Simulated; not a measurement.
**Run report: Cu4O, geometry relaxation (part 5 of 5)**

The same run, continued: Cu4O (slab, 15 atoms in the cell); DFT PBE+D3(BJ), scalar-relativistic, plane waves, PAW, no spin polarisation; cutoff 420 eV, 4×4×1 k-mesh, Gaussian smearing of 0.1 eV. The structure derives from an entry of the Crystallography Open Database. The input holds or restrains some coordinates. It belongs to a series of runs on one base structure; here: 1 O3 a cell, upright, over a top Cu site.

Geometry of the input (Å; fractional positions):
```
5.0394  0.0000  0.0000
-2.5197  4.3642  0.0000
0.0000  0.0000  24.3621
Cu 0.3333  0.1667  0.3284
Cu 0.3333  0.6667  0.3284
Cu 0.8333  0.1667  0.3284
Cu 0.8333  0.6667  0.3284
Cu 0.6667  0.3333  0.4134
Cu 0.6667  0.8333  0.4134
Cu 0.1667  0.3333  0.4134
Cu 0.1667  0.8333  0.4134
Cu -0.0000  0.5000  0.4985
Cu 0.0000  0.0000  0.4985
Cu 0.5000  0.5000  0.4985
Cu 0.5000  0.0000  0.4985
O  -0.0026  0.4929  0.6925
O  -0.0560  0.3500  0.6430
O  -0.0000  0.5000  0.6003
```

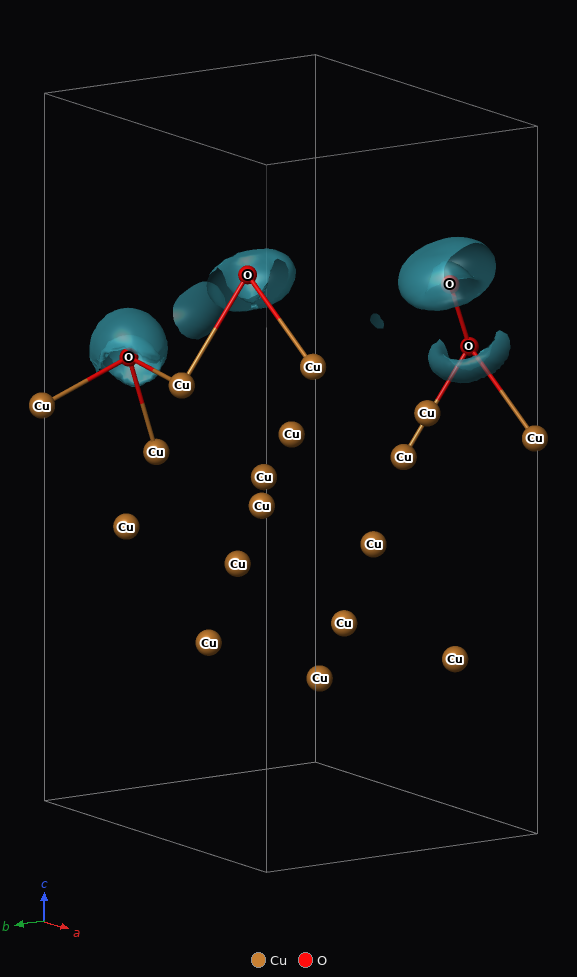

Figure 1. Isosurface of the ELF at 0.8 (cyan), seen at an oblique angle. Only the valence region is drawn (cores and ρ < 0.01 e/Å³ removed). Sticks mark near contacts. Along the contacts the grid gives the following. O–O (1.25 Å): the ELF peaks at about 0.75 between the atoms, which marks a covalent bond. Cu–O (1.86 Å): the ELF is about 0.25 at the midpoint; a polar contact without a shared pair, in a metal. The plotted fields are those of the smooth pseudo-waves, so they aren't physical inside the PAW spheres.

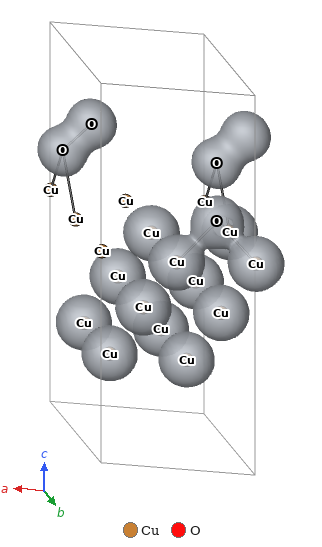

Figure 2. Isosurface of the valence electron density at 0.6 e/Å³ (grey), seen at an oblique angle. Sticks mark near contacts. At this value the density breaks into separate islands; it holds about 85 % of the electrons treated as valence (semicore included). On the grid the lowest density along these lines, outside the cores, is 3.2 e/Å³ (O–O, 1.25 Å) and 0.82 e/Å³ (Cu–O, 1.86 Å).

**Summary**

```tsv
quantity	value
outcome	converged under the restraints of the input
electrons treated	246
free energy	−81198.7987 eV
work function, top face	6.49 eV
work function, bottom face	4.90 eV
Fermi energy	0.720 eV
gap on the k-point mesh	none (metallic)
final volume	535.79 Å³
work function (upper face)	6.49 eV
largest force (length of the vector) at the end, held atoms and coordinates included	0.125 eV/Å
wall time	20 min (CPU time 77 min)
peak memory	2 GiB
```

**Remarks**

The program warns: the exchange-correlation potential is rough where the density is thin. The run has no spin polarisation, so a magnetic state may lie lower.

Hardware: 4 threads of Arm Neoverse V1. The host was shared with other jobs. The program was a development build.
